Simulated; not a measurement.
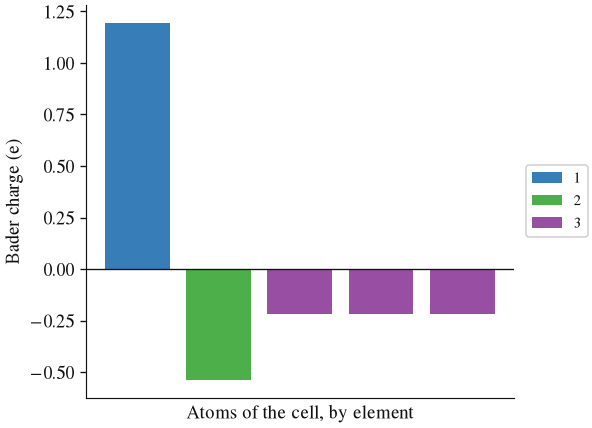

Bader charges of the atoms (positive: electrons lost).

The material is LuGa3As, space group Pm-3m, 5 atoms in the cell.

Computed with an electronic-structure code: DFT PBE, scalar-relativistic, plane waves, PAW, no spin polarisation, 8×8×8 k mesh, 420 eV cutoff, Gaussian smearing of 0.1 eV.

### Which number is which element?

1 is Lu; 2 is As; 3 is Ga. The Bader charges are Lu +1.20 e, Ga −0.22 e and As −0.54 e.

The structure is an invented one, so it need not be a known or stable phase. Spin-orbit coupling is left out, which matters for Lu.

Time and hardware: the PBE single point behind this (5 atoms in its input) needed 90 s of wall time on one thread of Arm Neoverse V1, with a peak memory of 0.6 GiB. The host was shared, so the time is rough. The program was a development build.
